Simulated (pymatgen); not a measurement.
# Replacing Li by K in LiFe₂P₂O₈: what the powder lines tell

LiFe₂P₂O₈ in the orthorhombic space group Amm2, with a = 6.264 Å, b = 5.503 Å and c = 8.126 Å (computed by DFT). Kinematic patterns for Cu Kα₁ radiation (1.5406 Å), with 20 %, 40 % and 50 % of the Li atoms replaced at random by K. Each pattern is scaled to its strongest line.

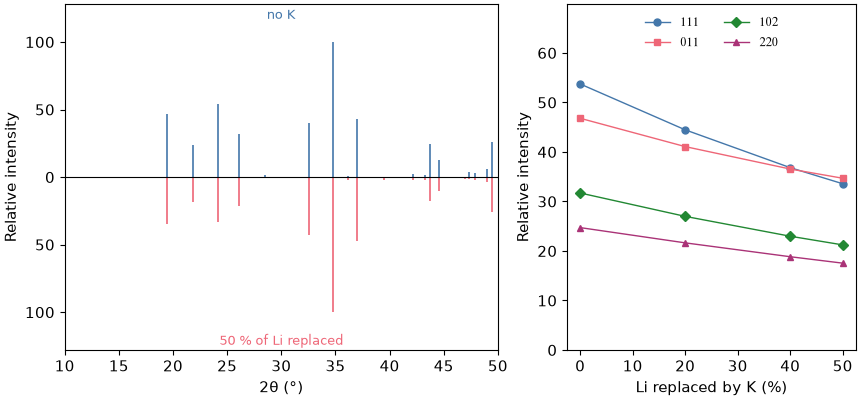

(111) at 24.13° changes most, from 54 % of the strongest line to 34 %. K has 19 electrons, Li 3, so the site scatters X-rays more strongly, and lines in which it adds to or cancels the other atoms grow or fade. The cell was kept fixed, so the lines stay where they are; in a real solid solution the lattice constants would change too and shift them. The run says nothing on whether this crystal structure is the stable one.

Measured cost of the runs behind these results (pymatgen, X-ray powder pattern, LiFe2P2O8): 4 runs, 1.5 to 1.6 s each, on 1 thread of Arm Neoverse V1, shared host.
